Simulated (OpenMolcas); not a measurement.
## Run report: Ti³⁺, multiconfigurational calculation

System: Ti³⁺, among 2 point charges of −1 e at 1.84 Å, linear (D∞h), whose field is part of the energies.
Method: state-averaged CASSCF, active space 1 electron in the shell 3d, basis ANO-RCC-VDZP, DKH2 scalar Hamiltonian, spin-orbit coupling by RASSI with atomic mean-field integrals (OpenMolcas).

Input file:
```
&GATEWAY
Coord
1

Ti 0.0 0.0 0.0
Basis=ANO-RCC-VDZP
Group=XYZ
NoMove
AngMom=0.0 0.0 0.0
AMFI
XField
1 Angstrom 0
0.000000 0.000000 1.840000 -1.000000
&SEWARD
&RASSCF
FileOrb=start.orb
Symmetry=1
Spin=2
nActEl=1 0 0
Inactive=3 6
Ras2=5 0
CIRoot=5 5 1
SDav=5
CIMx=300
Iter=120 100
PrWF=0.3
OrbListing=Nothing
MaxOrb=0
>>> COPY $Project.JobIph JOB001
&RASSI
NrOfJobIphs=1 5
1 2 3 4 5
IphNames
JOB001
EJob
SpinOrbit
DIPRint=1.0
SOCoupling=1000.0
Subsets=2
Property=9
'ANGMOM' 1 'ANGMOM' 2 'ANGMOM' 3 'MLTPL  1' 1 'MLTPL  1' 2 'MLTPL  1' 3
'AMFI' 1 'AMFI' 2 'AMFI' 3
SOProperty=3
'ANGMOM' 1 'ANGMOM' 2 'ANGMOM' 3
```

The file start.orb holds starting orbitals from an earlier step. A driver script formed the levels outside the program, from RASSI's spin-orbit matrix and the active-space energies, averaged over the components of each term or state.

Command:
```bash
OMP_NUM_THREADS=1 MOLCAS_MEM=1689 MOLCAS_PROJECT=a pymolcas a.inp > a.log  # once for each step of the input, in one work folder
```

Log (extracts):
```
--- SEWARD ---
Basis set label: TI.ANO-RCC...5S4P2D1F.

      Electronic valence basis set:
      ------------------
      Associated Effective Charge  22.000000 au
      Associated Actual Charge     22.000000 au
      Nuclear Model: Point charge

      Shell  nPrim  nBasis  Cartesian Spherical Contaminant
         s      21       5        X
         p      15       4        X
         d      10       2                 X
         f       6       1                 X
                  Relativistic Douglas-Kroll-Hess integrals:
                    - DKH order of Hamiltonian: 2
                    - DKH order of Properties : 0
                  Atomic mean-field integrals
--- RASSCF ---
Wave function specifications:
      -----------------------------

      Number of closed shell electrons          18
      Number of electrons in active shells       1
      Max number of holes in RAS1 space          0
      Max nr of electrons in RAS3 space          0
      Number of inactive orbitals                9
      Number of active orbitals                  5
      Number of secondary orbitals              20
      Spin quantum number                      0.5
      State symmetry                             1
Orbital specifications:
      -----------------------

      Symmetry species                           1   2
                                                ag  au
      Frozen orbitals                            0   0
      Inactive orbitals                          3   6
      Active orbitals                            5   0
      RAS1 orbitals                              0   0
      RAS2 orbitals                              5   0
      RAS3 orbitals                              0   0
      Secondary orbitals                         7  13
      Deleted orbitals                           0   0
      Number of basis functions                 15  19
      Number of CSFs                             5
      Number of root(s) required                 5
      Iter CI   SX   CI       RASSCF       Energy    max ROT     max BLB   max BLB  Level Ln srch  Step   QN
          iter iter root      energy       change     param      element    value   shift minimum  type update
 Nr of preliminary CI iterations:   1
        1   1    7    0  -852.72506286    0.00E+00   2.18E-01*   6  12 2 -2.64E-01*  0.28   0.00    SX    NO
        2   1    6    0  -852.80834705   -8.33E-02*  3.07E-02    5  11 2  6.35E-02*  0.38   0.00    SX    NO
        3   1    6    0  -852.81025381   -1.91E-03* -6.92E-03    6   9 2  5.55E-03*  0.36   0.00    SX    NO
        4   1    5    0  -852.81032560   -7.18E-05*  2.70E-03    5  11 2  1.98E-03*  0.37   0.00    SX    NO
        5   1    5    0  -852.81032957   -3.98E-06*  1.27E-03    6   9 2  3.64E-04*  0.37   1.34    QN   YES
        6   1    4    0  -852.81032993   -3.54E-07* -1.32E-04    6  12 2 -4.19E-05   0.37   1.03    QN   YES
        7   1    4    0  -852.81032993   -5.13E-09   3.70E-05    5  11 2 -1.85E-05   0.37   1.33    QN   YES
      Convergence after  7 iterations
        8   1    4    0  -852.81032993   -4.39E-10   3.70E-05    6  12 2  1.47E-06   0.37   1.33    QN   YES
      Natural orbitals and occupation numbers for root  1
      sym 1:   0.000000   0.000000   0.000000   1.000000   0.000000
      Natural orbitals and occupation numbers for root  2
      sym 1:   1.000000   0.000000   0.000000   0.000000  -0.000000
      Natural orbitals and occupation numbers for root  3
      sym 1:   0.000000   1.000000   0.000000   0.000000  -0.000000
::    RASSCF root number  1 Total energy:   -852.83190308
::    RASSCF root number  2 Total energy:   -852.83190308
::    RASSCF root number  3 Total energy:   -852.80230614
::    RASSCF root number  4 Total energy:   -852.80230614
::    RASSCF root number  5 Total energy:   -852.78323121
--- RASSI ---
SPIN-FREE ENERGIES:
  (Shifted by EMIN (a.u.) =       -852.8319030829)

 SF State       Relative EMIN(au)   Rel lowest level(eV)    D:o, cm**(-1)      L_eff

     1             0.0000000000        0.0000000000              0.0000         2.0
     2             0.0000000000        0.0000000000              0.0000         2.0
     3             0.0295969398        0.8053737601           6495.7774         2.0
     4             0.0295969398        0.8053737601           6495.7774         2.0
     5             0.0486718736        1.3244291525          10682.2415         2.0
     Dipole printing threshold changed to   1.00000000E+00
Eigenvalues of complex Hamiltonian:
   -----------------------------------
  (Shifted by EMIN (a.u.) =       -852.8319030829)

 SO State       Relative EMIN(au)   Rel lowest level(eV)    D:o, cm**(-1)     J-value

     1            -0.0006870091        0.0000000000              0.0000         1.1
     2            -0.0006870091        0.0000000000              0.0000         1.1
     3             0.0006718171        0.0369755447            298.2279         1.2
     4             0.0006718171        0.0369755447            298.2279         1.2
     5             0.0292134095        0.8136318396           6562.3834         1.8
     6             0.0292134095        0.8136318396           6562.3834         1.8
     7             0.0299584590        0.8339056700           6725.9028         1.9
     8             0.0299584590        0.8339056700           6725.9028         1.9
     9             0.0487090767        1.3441359708          10841.1877         2.1
    10             0.0487090767        1.3441359708          10841.1877         2.1
Weights of the five most important spin-orbit-free states for each spin-orbit state.

 SO State  Total energy (au)           Spin-free states, spin, and weights
 -------------------------------------------------------------------------------------------------------
    1        -0.000687       2 0.5  0.4998    1 0.5  0.4998    4 0.5  0.0002    3 0.5  0.0002    5 0.5  0.0000
    2        -0.000687       2 0.5  0.4998    1 0.5  0.4998    4 0.5  0.0002    3 0.5  0.0002    5 0.5  0.0000
    3         0.000672       2 0.5  0.5000    1 0.5  0.5000    5 0.5  0.0000    4 0.5  0.0000    3 0.5  0.0000
    4         0.000672       2 0.5  0.5000    1 0.5  0.5000    5 0.5  0.0000    4 0.5  0.0000    3 0.5  0.0000
    5         0.029213       4 0.5  0.4990    3 0.5  0.4990    5 0.5  0.0019    2 0.5  0.0000    1 0.5  0.0000
    6         0.029213       4 0.5  0.4990    3 0.5  0.4990    5 0.5  0.0019    2 0.5  0.0000    1 0.5  0.0000
    7         0.029958       3 0.5  0.4998    4 0.5  0.4998    2 0.5  0.0002    1 0.5  0.0002    5 0.5  0.0000
    8         0.029958       3 0.5  0.4998    4 0.5  0.4998    2 0.5  0.0002    1 0.5  0.0002    5 0.5  0.0000
    9         0.048709       5 0.5  0.9981    4 0.5  0.0010    3 0.5  0.0010    1 0.5  0.0000    2 0.5  0.0000
   10         0.048709       5 0.5  0.9981    4 0.5  0.0010    3 0.5  0.0010    1 0.5  0.0000    2 0.5  0.0000
 -------------------------------------------------------------------------------------------------------
```

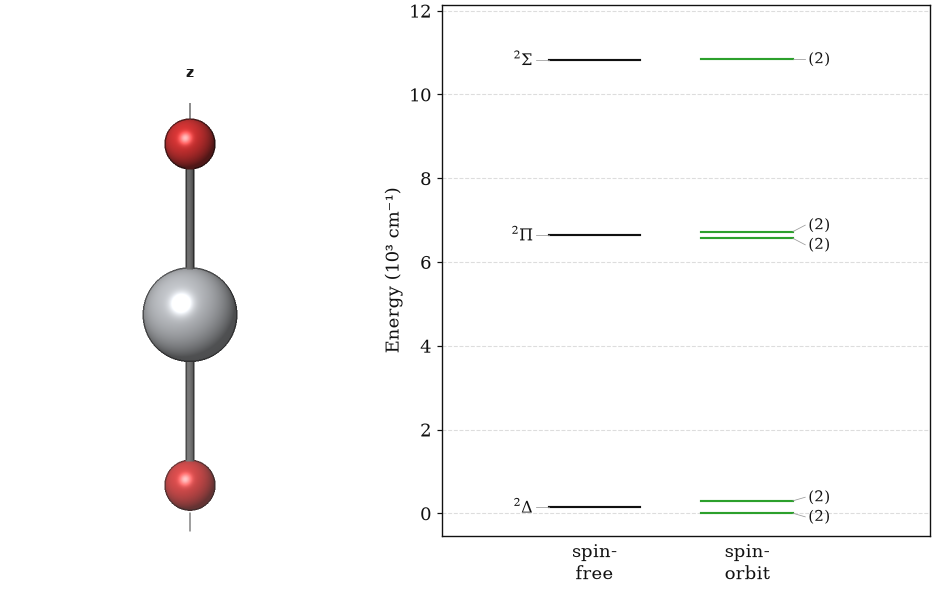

Figure 1. Ti³⁺ (3d) among 2 point charges of −1 e at 1.84 Å, arranged as: linear (D∞h), with its levels. Labels give the representation in O, Td, D4 or D3 as the site allows (double group for half-integer spin) where it could be assigned and, in brackets, the degeneracy; spin-free states, where drawn, share the zero of the spin-orbit levels. The ground level is a Kramers doublet, 100 % from states of spin multiplicity 2. Its principal g values are 0.00, 0.00 and 2.00, easy-axis. The next level lies at 298 cm⁻¹. The lowest spin-free state is ²Δ, from the free-ion D term; of the same spin there follow at 6,500 cm⁻¹ (²Π) and 10,700 cm⁻¹ (²Σ) above it.

Results in brief:

| quantity | value |
| --- | --- |
| outcome | converged |
| energy of the lowest spin-free term | −852.83190 hartree |
| energy of the lowest spin-orbit level | −852.83259 hartree |
| largest spread among components of a term | 0.0 cm⁻¹ |
| hardware | 1 thread of Arm Neoverse V1, 24 GiB of memory available, shared host |
| wall time | 1.5 s |
| peak memory | 0.35 GiB |

Remarks:

Caveats: point charges lack covalency, field too small at true ligand charges.
